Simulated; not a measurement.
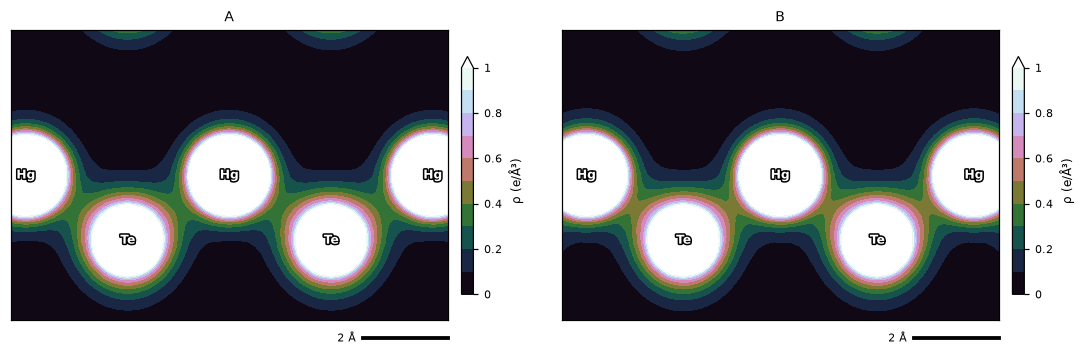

HgTe. The valence pseudo-density of two cells that differ in size and shape, on the (11̄0) plane of each (indices in the axes of the calculation cell), at one length scale and on one colour scale; one has 31.8 and the other 35.1 Å³ an atom.

Space group I-4m2.

All numbers below come from DFT PBE, scalar-relativistic, plane waves, PAW.

In a PAW calculation such maps are meaningful between the atoms, not at the nuclei.

The larger cell:

```
Hg Te
1.0
     0.00000    3.38468    3.06232
     3.38468    0.00000    3.06232
     3.38468    3.38468    0.00000
Hg Te
1 1
Direct
  0.00000 0.00000 0.00000
  0.75000 0.75000 0.75000
```

The smaller cell: a = 4.446 Å, b = 4.446 Å, c = 4.559 Å, α = 59.16°, β = 59.16°, γ = 61.68°.

Which panel shows the smaller cell, and what does the compression change?

Answer. Panel B is the smaller cell, by 9 % in volume. From the larger cell to the smaller, Hg–Te goes from 2.84 to 2.75 Å, and the density at its midpoint from 0.36 to 0.42 e/Å³; the pressure goes from 1.7 to 7 GPa.

Of two timed runs behind this (PBE single point; inputs of 2 atoms), the shorter needed 34 s of wall time and the longer 38 s, on one thread of Arm Neoverse V2. The hosts were shared with other jobs. The program was a development build.
